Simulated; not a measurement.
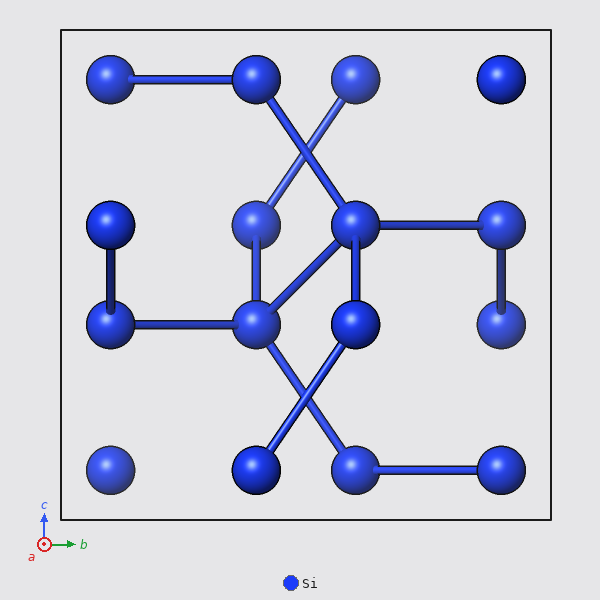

The figure gives a ball-and-stick picture of the atoms, viewed along the a axis. Atoms at the boundary of the conventional unit cell (the box) are drawn once for each face, edge or corner they touch.

Size of the cell: a = 6.69 Å, b = 6.69 Å, c = 6.69 Å, α = 90.00°, β = 90.00°, γ = 90.00°.

The bonds drawn are Si–Si up to 2.58 Å (cut-off distances).

The composition is Si.

What lattice type does the structure have?

Answer. Body-centred cubic.

Which atoms are bonded to Si?

Answer. Each Si has four Si in a distorted tetrahedral arrangement at about 2.3 to 2.4 Å.

In how many dimensions do the bonds extend?

Answer. The bonds build a three-dimensional framework.

It derives from a structure as deposited in the Crystallography Open Database. Earlier steps of the study may have refined or changed the cell and positions. An electronic-structure calculation with the program was run on it.
